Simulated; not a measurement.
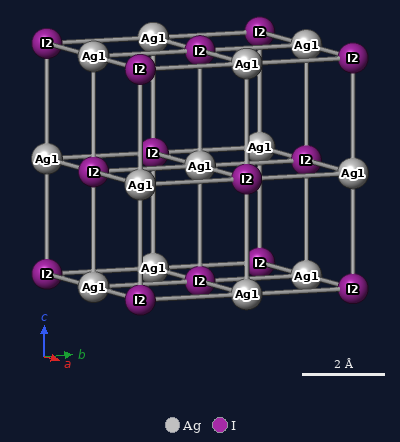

Fig. 1: The structure (ball-and-stick view of the cell 4 times as large as that of the calculation, set on its symmetry axes, seen slightly off an axis; atoms are numbered from 1 in the order of the input).

## Run report: AgI, elastic-constant calculation

The run: elastic-constant calculation of AgI (Fm-3m, 2 atoms in the cell). Method and program: DFT, LDA, PAW with the program's default frozen-core files, scalar-relativistic; elastic constants from stresses of strained cells, no spin polarisation.

The structure derives from an entry of the Crystallography Open Database. It belongs to a series of runs on one base structure; here: under 7 GPa. Figures and captions count atoms from 1; the log counts them from 0 in places.

**Input**
```yaml
crystal:
  lattice:
    - [0.0, 2.85584090225, 2.85584090225]
    - [2.85584090225, 0.0, 2.85584090225]
    - [2.85584090225, 2.85584090225, 0.0]
  atoms:
    - { symbol: Ag, position: [0.5, 0.5, 0.5] }
    - { symbol: I, position: [0.0, 0.0, 0.0] }
kpoints:
  mp_grid: { grid: [14, 14, 14] }
scf:
  occupations: { method: fixed }
hamiltonian:
  xc: lda
  pseudopotentials: { kind: paw }
elastic:
  mode: relaxed_ion
  stencil: two_point
  amplitude: 0.005
```

Run as:
```bash
dft run input.yaml --threads 1 --pin off --max-ram 3072MiB --backend cpu --events-out ev --progress --plain --runs-dir out
```

**What the program printed**
```
Engine: dft, x86_64-unknown-linux-gnu
Pseudopotentials: kind: paw
Pseudopotential: Ag, paw, valence charge 19, recommended cutoff 420 eV (normal), Ag.paw
Pseudopotential: I, paw, valence charge 17, recommended cutoff 420 eV (normal), I.paw
Functional definition: SPW92
  exchange = slater_x
  correlation = pw_c
Crystal: 2 atoms, lattice volume = 46.583 Å³
Basis set: ecut = 420 eV, 941 PW (Γ)
Bands: 22, of which v1, the nominal top of the filled ones, is band 18 counted from 1 (17 counted from 0)
Symmetry: 48 space group operations
Space group: Fm-3m (ITA 225), of the structure as read, at distance tolerance 3.6e-5 Å
k-points: 104 of 2744
Non-local potential: Ag, projectors of the file, l = 0: 3, l = 1: 2, l = 2: 2, l = 3: 1
Non-local potential: I, projectors of the file, l = 0: 2, l = 1: 2, l = 2: 2, l = 3: 2
PAW form: soft (Blöchl's): semilocal exchange-correlation on the pseudo side does not see the compensation charge
PAW frozen core: Ag, regenerated for the run's functional, and the local potential with it (the file was generated under x = pbe(κ = 0.804, μ = 0.2195149727645171), c = pbe(β = 0.06672455060314922))
PAW frozen core: I, regenerated for the run's functional, and the local potential with it (the file was generated under x = pbe(κ = 0.804, μ = 0.2195149727645171), c = pbe(β = 0.06672455060314922))
PAW one-centre angular grid: Ag, 590 points (default); XC on 64 Gauss nodes
PAW one-centre angular grid: I, 590 points (default); XC on 64 Gauss nodes
Initial density: superposition of atomic densities (neutral atoms: chi_scale 0, normalization atom), corrected by the library's trained network
Initial wavefunctions: pseudopotential atomic-orbital guess
Functional: x = slater, c = lda
SCF iter   1: F=—  HF=-14814.151382 eV  |F-HF|=—  |Δ(HF+E_count)|=         —  Δρ=8.63e-3  dr2=2.49e-2  ethr=1.77e-3  ⟨swp⟩=4.8  Hψ=8995  notcnv=0  defer=199
preconditioner: auto → none  [insulator: Δε(μ)=0.006 eV  Ē_g=10.484 eV  n_scr=14 (ndim 8)  ℏωp=23.1 eV  f_vac=0.017  ε∞_Penn≈5.8]
SCF iter   2: F=—  HF=-14814.144419 eV  |F-HF|=—  |Δ(HF+E_count)|=   6.96e-3  Δρ=4.23e-3  dr2=5.68e-3  ethr=6.90e-5  ⟨swp⟩=2.8  Hψ=5189  notcnv=0  defer=203
SCF iter   3: F=—  HF=-14814.142865 eV  |F-HF|=—  |Δ(HF+E_count)|=   1.55e-3  Δρ=1.76e-3  dr2=4.87e-4  ethr=1.58e-5  ⟨swp⟩=2.8  Hψ=4090  notcnv=0  defer=203
SCF iter   4: F=—  HF=-14814.142794 eV  |F-HF|=—  |Δ(HF+E_count)|=   7.14e-5  Δρ=4.89e-4  dr2=3.53e-5  ethr=1.35e-6  ⟨swp⟩=2.0  Hψ=2559  notcnv=0  defer=201
SCF iter   5: F=—  HF=-14814.142789 eV  |F-HF|=—  |Δ(HF+E_count)|=   4.23e-6  Δρ=2.71e-5  dr2=3.20e-7  ethr=9.80e-8  ⟨swp⟩=1.1  Hψ=2432  notcnv=0  defer=190
SCF iter   6: F=—  HF=-14814.142805 eV  |F-HF|=—  |Δ(HF+E_count)|=   1.53e-5  Δρ=1.13e-5  dr2=6.03e-8  ethr=8.88e-10  ⟨swp⟩=2.3  Hψ=3826  notcnv=0  defer=190
SCF iter   7: F=—  HF=-14814.142805 eV  |F-HF|=—  |Δ(HF+E_count)|=   1.96e-8  Δρ=1.57e-6  dr2=1.16e-9  ethr=1.67e-10  ⟨swp⟩=2.1  Hψ=3105  notcnv=0  defer=190
SCF iter   8: F=—  HF=-14814.142805 eV  |F-HF|=—  |Δ(HF+E_count)|=  3.84e-10  Δρ=1.59e-7  dr2=6.54e-12  ethr=3.23e-12  ⟨swp⟩=2.0  Hψ=3697  notcnv=0  defer=190
SCF iter   9: F=-14814.142805 eV  HF=-14814.142805 eV  |F-HF|=3.64e-12  |Δ(HF+E_count)|=  9.09e-12  Δρ=9.56e-9  dr2=5.11e-14  ethr=1.00e-12  ⟨swp⟩=7.5  Hψ=13491  notcnv=0
SCF 1 converged in 9 iterations: F = -14814.142805 eV  dr2 = 5.11e-14
  greatest PAW one-centre occupation: 1.002 electrons in one spin orbital (limit 2), on the Ag atom at site 0 (counted from 0), in its partial waves of l = 0
Crystal: 2 atoms, lattice volume = 46.351 Å³
Basis set: ecut = 420 eV, 925 PW (Γ)
Symmetry: 16 space group operations
k-points: 244 of 2744
Initial density: handed on by an earlier stage of this run
Initial wavefunctions: those handed on with the density
iter 1 solved again at ethr=1.75e-7 eV; its pass at ethr=3.10e-3 eV (dr2=6.30e-5 eV) is discarded
SCF iter   1: F=—  HF=-14814.132045 eV  |F-HF|=—  |Δ(HF+E_count)|=         —  Δρ=1.95e-4  dr2=9.19e-6  ethr=1.75e-7  ⟨swp⟩=3.0  Hψ=28889  notcnv=0  defer=488
preconditioner: auto → none  [insulator: Δε(μ)=0.020 eV  Ē_g=10.580 eV  n_scr=14 (ndim 8)  ℏωp=23.1 eV  f_vac=0.014  ε∞_Penn≈5.8]
SCF iter   2: F=—  HF=-14814.132045 eV  |F-HF|=—  |Δ(HF+E_count)|=   5.09e-7  Δρ=8.65e-5  dr2=1.52e-6  ethr=2.55e-8  ⟨swp⟩=2.3  Hψ=8219  notcnv=0  defer=425
SCF iter   3: F=—  HF=-14814.132042 eV  |F-HF|=—  |Δ(HF+E_count)|=   3.27e-6  Δρ=4.59e-5  dr2=8.43e-7  ethr=4.24e-9  ⟨swp⟩=2.0  Hψ=9517  notcnv=0  defer=360
SCF iter   4: F=—  HF=-14814.132042 eV  |F-HF|=—  |Δ(HF+E_count)|=   2.10e-7  Δρ=7.14e-6  dr2=1.85e-8  ethr=2.34e-9  ⟨swp⟩=2.0  Hψ=7399  notcnv=0  defer=360
SCF iter   5: F=—  HF=-14814.132042 eV  |F-HF|=—  |Δ(HF+E_count)|=   2.40e-9  Δρ=1.31e-6  dr2=3.92e-10  ethr=5.13e-11  ⟨swp⟩=2.5  Hψ=8349  notcnv=0  defer=360
SCF iter   6: F=—  HF=-14814.132042 eV  |F-HF|=—  |Δ(HF+E_count)|=  1.38e-10  Δρ=1.73e-7  dr2=3.72e-12  ethr=1.09e-12  ⟨swp⟩=2.1  Hψ=7992  notcnv=0  defer=360
SCF iter   7: F=—  HF=-14814.132042 eV  |F-HF|=—  |Δ(HF+E_count)|=    0.00e0  Δρ=2.62e-8  dr2=1.52e-13  ethr=1.03e-14 (applied; sched 1.00e-12)  ⟨swp⟩=2.0  Hψ=8783  notcnv=0  defer=360
SCF iter   8: F=-14814.132042 eV  HF=-14814.132042 eV  |F-HF|=0.00e0  |Δ(HF+E_count)|=  3.64e-12  Δρ=4.31e-9  dr2=3.39e-15  ethr=1.00e-12  ⟨swp⟩=4.0  Hψ=17238  notcnv=0
SCF 2 converged in 8 iterations: F = -14814.132042 eV  dr2 = 3.39e-15
Crystal: 2 atoms, lattice volume = 46.816 Å³
iter 1 solved again at ethr=1.87e-9 eV; its pass at ethr=3.10e-3 eV (dr2=6.74e-7 eV) is discarded
SCF iter   1: F=—  HF=-14814.152392 eV  |F-HF|=—  |Δ(HF+E_count)|=         —  Δρ=2.55e-4  dr2=6.76e-7  ethr=1.87e-9  ⟨swp⟩=2.0  Hψ=23949  notcnv=0  defer=327
preconditioner: auto → none  [insulator: Δε(μ)=0.059 eV  Ē_g=10.522 eV  n_scr=14 (ndim 8)  ℏωp=23.0 eV  f_vac=0.016  ε∞_Penn≈5.8]
SCF iter   2: F=—  HF=-14814.152410 eV  |F-HF|=—  |Δ(HF+E_count)|=   1.81e-5  Δρ=1.27e-4  dr2=1.67e-7  ethr=1.87e-9  ⟨swp⟩=1.0  Hψ=5368  notcnv=0  defer=327
SCF iter   3: F=—  HF=-14814.152416 eV  |F-HF|=—  |Δ(HF+E_count)|=   5.99e-6  Δρ=1.96e-5  dr2=1.05e-7  ethr=4.65e-10  ⟨swp⟩=2.0  Hψ=7855  notcnv=0  defer=327
SCF iter   4: F=—  HF=-14814.152416 eV  |F-HF|=—  |Δ(HF+E_count)|=   3.20e-8  Δρ=8.51e-7  dr2=1.72e-10  ethr=2.92e-10  ⟨swp⟩=2.0  Hψ=7159  notcnv=0  defer=327
SCF iter   5: F=—  HF=-14814.152416 eV  |F-HF|=—  |Δ(HF+E_count)|=  1.11e-10  Δρ=1.69e-7  dr2=5.62e-12  ethr=4.77e-13 (applied; sched 1.00e-12)  ⟨swp⟩=2.1  Hψ=9790  notcnv=0  defer=327
SCF iter   6: F=—  HF=-14814.152416 eV  |F-HF|=—  |Δ(HF+E_count)|=  5.46e-12  Δρ=7.53e-8  dr2=1.35e-12  ethr=1.56e-14 (applied; sched 1.00e-12)  ⟨swp⟩=2.0  Hψ=8784  notcnv=0  defer=327
SCF iter   7: F=-14814.152416 eV  HF=-14814.152416 eV  |F-HF|=3.64e-12  |Δ(HF+E_count)|=  3.64e-12  Δρ=1.87e-8  dr2=9.04e-14  ethr=1.00e-12  ⟨swp⟩=3.0  Hψ=20522  notcnv=0
SCF 3 converged in 7 iterations: F = -14814.152416 eV  dr2 = 9.04e-14
Basis set: ecut = 420 eV, 933 PW (Γ)
Symmetry: 8 space group operations
k-points: 428 of 2744
iter 1 solved again at ethr=3.37e-8 eV; its pass at ethr=3.10e-3 eV (dr2=1.21e-5 eV) is discarded
SCF iter   1: F=—  HF=-14814.142740 eV  |F-HF|=—  |Δ(HF+E_count)|=         —  Δρ=8.11e-5  dr2=1.33e-6  ethr=3.37e-8  ⟨swp⟩=3.0  Hψ=50577  notcnv=0  defer=856
preconditioner: auto → none  [insulator: Δε(μ)=0.065 eV  Ē_g=10.551 eV  n_scr=14 (ndim 8)  ℏωp=23.1 eV  f_vac=0.015  ε∞_Penn≈5.8]
SCF iter   2: F=—  HF=-14814.142752 eV  |F-HF|=—  |Δ(HF+E_count)|=   1.20e-5  Δρ=3.70e-5  dr2=2.39e-7  ethr=3.70e-9  ⟨swp⟩=1.0  Hψ=9459  notcnv=0  defer=595
SCF iter   3: F=—  HF=-14814.142752 eV  |F-HF|=—  |Δ(HF+E_count)|=   1.69e-8  Δρ=3.35e-6  dr2=2.89e-9  ethr=6.63e-10  ⟨swp⟩=2.2  Hψ=16265  notcnv=0  defer=595
SCF iter   4: F=—  HF=-14814.142752 eV  |F-HF|=—  |Δ(HF+E_count)|=  8.64e-10  Δρ=2.09e-6  dr2=2.02e-9  ethr=8.04e-12  ⟨swp⟩=2.0  Hψ=17107  notcnv=0  defer=595
SCF iter   5: F=—  HF=-14814.142752 eV  |F-HF|=—  |Δ(HF+E_count)|=  6.20e-10  Δρ=4.54e-7  dr2=9.15e-11  ethr=5.61e-12  ⟨swp⟩=2.0  Hψ=15110  notcnv=0  defer=595
SCF iter   6: F=—  HF=-14814.142752 eV  |F-HF|=—  |Δ(HF+E_count)|=  3.46e-11  Δρ=7.17e-8  dr2=1.73e-12  ethr=2.54e-13 (applied; sched 1.00e-12)  ⟨swp⟩=2.1  Hψ=16653  notcnv=0  defer=595
SCF iter   7: F=-14814.142752 eV  HF=-14814.142752 eV  |F-HF|=3.64e-12  |Δ(HF+E_count)|=  1.82e-12  Δρ=1.26e-8  dr2=2.89e-14  ethr=1.00e-12  ⟨swp⟩=3.0  Hψ=39554  notcnv=0
SCF 4 converged in 7 iterations: F = -14814.142752 eV  dr2 = 2.89e-14
iter 1 solved again at ethr=4.13e-10 eV; its pass at ethr=3.10e-3 eV (dr2=1.49e-7 eV) is discarded
SCF iter   1: F=—  HF=-14814.142746 eV  |F-HF|=—  |Δ(HF+E_count)|=         —  Δρ=1.24e-4  dr2=1.49e-7  ethr=4.13e-10  ⟨swp⟩=2.1  Hψ=42368  notcnv=0  defer=511
SCF iter   2: F=—  HF=-14814.142750 eV  |F-HF|=—  |Δ(HF+E_count)|=   4.52e-6  Δρ=6.19e-5  dr2=3.71e-8  ethr=4.13e-10  ⟨swp⟩=1.0  Hψ=9416  notcnv=0  defer=511
SCF iter   3: F=—  HF=-14814.142752 eV  |F-HF|=—  |Δ(HF+E_count)|=   1.51e-6  Δρ=3.23e-6  dr2=4.59e-9  ethr=1.03e-10  ⟨swp⟩=1.2  Hψ=9556  notcnv=0  defer=511
SCF iter   4: F=—  HF=-14814.142752 eV  |F-HF|=—  |Δ(HF+E_count)|=   1.24e-9  Δρ=5.47e-8  dr2=1.10e-12  ethr=1.27e-11  ⟨swp⟩=2.0  Hψ=12693  notcnv=0  defer=511
SCF iter   5: F=—  HF=-14814.142752 eV  |F-HF|=—  |Δ(HF+E_count)|=    0.00e0  Δρ=2.03e-8  dr2=1.37e-13  ethr=1.00e-12  ⟨swp⟩=5.5  Hψ=38386  notcnv=0
SCF iter   6: F=-14814.142752 eV  HF=-14814.142752 eV  |F-HF|=0.00e0  |Δ(HF+E_count)|=  1.82e-12  Δρ=3.39e-9  dr2=4.31e-15  ethr=1.00e-12  ⟨swp⟩=4.0  Hψ=30388  notcnv=0
SCF 5 converged in 6 iterations: F = -14814.142752 eV  dr2 = 4.31e-15
SCF converged after 9 iterations
Free energy (F): -14814.142805 eV
Harris-Foulkes:  -14814.142805 eV  (|F-HF|=3.64e-12)
Internal energy: -14814.142805 eV  (E = F + TS)
E sigma→0 (E₀):  -14814.142805 eV
Fermi energy:    12.954683 eV
--- Per-component energies (eV) ---
  E_band       = -591.376026
  E_kinetic    = 722.237011
  E_local      = -4189.115308  (includes V_loc(G=0)·N_el)
  E_nonlocal   = 3.318904
  E_hartree    = 2036.585861
  E_xc         = -312.171934
  E_vxc        = -364.825216  (∫ρ·V_xc dr)
  E_paw        = -8432.500650  (= ΣΔE_a)
  E_vpaw       = -836.163358  (= ΣTr[D̂ρ^β])
  E_aug_tail   = 0.000222  (compensation charges beyond the density's cutoff)
  E_ewald      = -4644.002932
  E_core_change = 1.506023  (= ΣΔE_core)
  E_smearing   = -0.000000  (= −TS)
  E_closure    = 0.000000  (closes the sum)
  Σ components = -14814.142805   (vs F -14814.142805, Δ=0.00e0)
--- Forces (eV/Å), atoms counted from 1 ---
  atom   1  Ag     0.00000000    -0.00000000     0.00000000
  atom   2  I     -0.00000000     0.00000000    -0.00000000
  max |Σ_I F_I| component: 1.41e-28 eV/Å
--- Stress (GPa, compression-positive) ---
        6.999233      -0.000000      -0.000000
       -0.000000       6.999233       0.000000
       -0.000000      -0.000000       6.999233
  P = ⅓ Tr σ = 6.9992 GPa (69.992 kbar)
--- Band table (eV; the first three rows and the last of 104) ---
  k-point 0: bands = ["-78.4244", "-42.0097", "-42.0097", "-42.0097", "-32.5472", "-32.5472", "-32.5418", "-32.5418", "-32.5418", "-1.6169", "8.5757", "8.5757", "8.6202", "8.6202", "8.6202", "10.9890", "10.9890", "10.9890", "14.0543", "21.0045", "21.0045", "21.0045"]
  k-point 1: bands = ["-78.4244", "-42.0098", "-42.0097", "-42.0097", "-32.5471", "-32.5471", "-32.5418", "-32.5418", "-32.5418", "-1.5756", "8.4847", "8.4847", "8.5709", "8.6329", "8.6329", "10.6349", "11.1135", "11.1135", "14.4647", "20.1986", "20.9273", "20.9273"]
  k-point 2: bands = ["-78.4244", "-42.0101", "-42.0098", "-42.0098", "-32.5470", "-32.5470", "-32.5417", "-32.5416", "-32.5416", "-1.4560", "8.2568", "8.2568", "8.3649", "8.6792", "8.6792", "10.0006", "11.4275", "11.4275", "15.2826", "19.4253", "20.4393", "20.4393"]
  k-point 103: bands = ["-78.4243", "-42.0111", "-42.0109", "-42.0107", "-32.5472", "-32.5461", "-32.5414", "-32.5409", "-32.5400", "-0.4587", "7.4077", "7.5275", "7.7280", "9.1127", "9.3446", "9.3753", "9.4716", "10.0587", "15.9008", "19.0329", "19.2796", "20.2886"]
--- Elastic constants: 2 strain directions × 2 members + reference (group order 48) ---
  dense FFT box of the reference and of every strained cell: 30×30×30
  strains applied: 11, 23; error gains: componentwise 1.00 (the most a stress slope's error grows in a printed constant), spectral 1.73 (1 for all six strains in a standard setting)
  C = ∂σ_k/∂η_j (tension-positive GPa; Voigt order 11 22 33 23 13 12):
       158.717     56.748     56.748     -0.000     -0.000      0.000
        56.748    158.717     56.748      0.000     -0.000     -0.000
        56.748     56.748    158.717      0.000     -0.000     -0.000
         0.000      0.000     -0.000     11.376      0.000     -0.000
        -0.000     -0.000      0.000     -0.000     11.376     -0.000
         0.000     -0.000      0.000     -0.000     -0.000     11.376
  reference stress σ⁰ (GPa):     -6.999     -6.999     -6.999      0.000      0.000      0.000
  C* (energy form; C + prestress term) asymmetry max|C*_kj − C*_jk| = 1.421e-14 GPa — a small one proves nothing (zero by symmetry where the batch's group is 432, −43m or m−3m); a large one is finite-difference/SCF noise where every solve meets its electron count
  moduli (Voigt/Reuss/Hill, GPa): K = 90.74/90.74/90.74   G = 27.22/16.51/21.86   E = 60.71   ν = 0.388
  mechanically stable: yes (min eigenvalue of sym C = 11.38 GPa)
  strain η (Voigt 11):  stress-route row diagonal C_11 = 158.72 GPa, energy-path curvature d²(F+E_count+ΔE)/dδ²/Ω₀ = 158.58 GPa
         δ    σ_11 (GPa)             F (eV)   n_scf  n_hpsi   n_pw
    -5.000e-3      -7.8167      -14814.1320417       8  100264    934   relax 0 steps, max|allowed force component| 1.77e-28 eV/Å
     5.000e-3      -6.2295      -14814.1524162       7   87309    941   relax 0 steps, max|allowed force component| 1.03e-28 eV/Å
  strain η (Voigt 23):  stress-route row diagonal C_44 = 11.38 GPa, energy-path curvature d²(F+E_count+ΔE)/dδ²/Ω₀ = 14.84 GPa
         δ    σ_23 (GPa)             F (eV)   n_scf  n_hpsi   n_pw
    -5.000e-3      -0.0569      -14814.1427520       7  171553    934   relax 0 steps, max|allowed force component| 4.90e-28 eV/Å
     5.000e-3       0.0569      -14814.1427520       6  149621    934   relax 0 steps, max|allowed force component| 5.05e-29 eV/Å
```

**File elastic.tsv**
```
# convention: tension-positive GPa; Voigt order 11 22 33 23 13 12; engineering shear strains; stresses and constants hold the Pulay correction, whose part of sigma0, of c and of each member's stress the lines and columns named pulay_correction_..._gpa give (of
# sigma0_gpa = -6.9992334317e0 -6.9992334317e0 -6.9992334317e0 2.3161111831e-17 8.1063891407e-17 7.1654689726e-17
# pulay_correction_sigma0_gpa = -3.7691150013e-2 -3.7691150013e-2 -3.7691150013e-2 2.4738736391e-21 -2.8272841590e-21 -7.0682103975e-21
# published_state_doubts = band_overlap_at_count
# c_energy_asymmetry_gpa = 1.4210854715e-14
# group_order = 48
# error_gain_componentwise = 1.0000000000e0	error_gain_spectral = 1.7320508076e0
# k_voigt_gpa = 9.0737354234e1	k_reuss_gpa = 9.0737354234e1	k_hill_gpa = 9.0737354234e1
# g_voigt_gpa = 2.7219504701e1	g_reuss_gpa = 1.6505101771e1	g_hill_gpa = 2.1862303236e1
# youngs_gpa = 6.0710997100e1	poisson = 3.8848584354e-1
# min_eigenvalue_gpa = 1.1376174858e1	stable = true
# k	c_k1_gpa	c_k2_gpa	c_k3_gpa	c_k4_gpa	c_k5_gpa	c_k6_gpa	c_energy_k1_gpa	c_energy_k2_gpa	c_energy_k3_gpa	c_energy_k4_gpa	c_energy_k5_gpa	c_energy_k6_gpa	pulay_correction_c_k1_gpa	pulay_correction_c_k2_gpa	pulay_correction_c_k3_gpa	pulay_correction_c_k4_gpa	pu
```

**Results in brief**

| quantity | value |
| --- | --- |
| outcome | converged |
| space group (tolerance 0.01 Å) | Fm-3m (225) |
| electrons treated | 36 |
| free energy | −14814.1428 eV |
| Fermi energy | 12.955 eV |
| pressure | 7.00 GPa |
| largest force (length of the vector) | under 0.001 eV/Å |
| hardware | 1 thread of Intel Xeon (Sapphire Rapids), 64 GiB of memory available, shared host |
| wall time | 53 s |
| peak memory | 0.66 GiB |

Warnings of the run: filled and empty bands overlap. The cell is under a pressure of 7.0 GPa at this level, so it is not at its equilibrium volume.
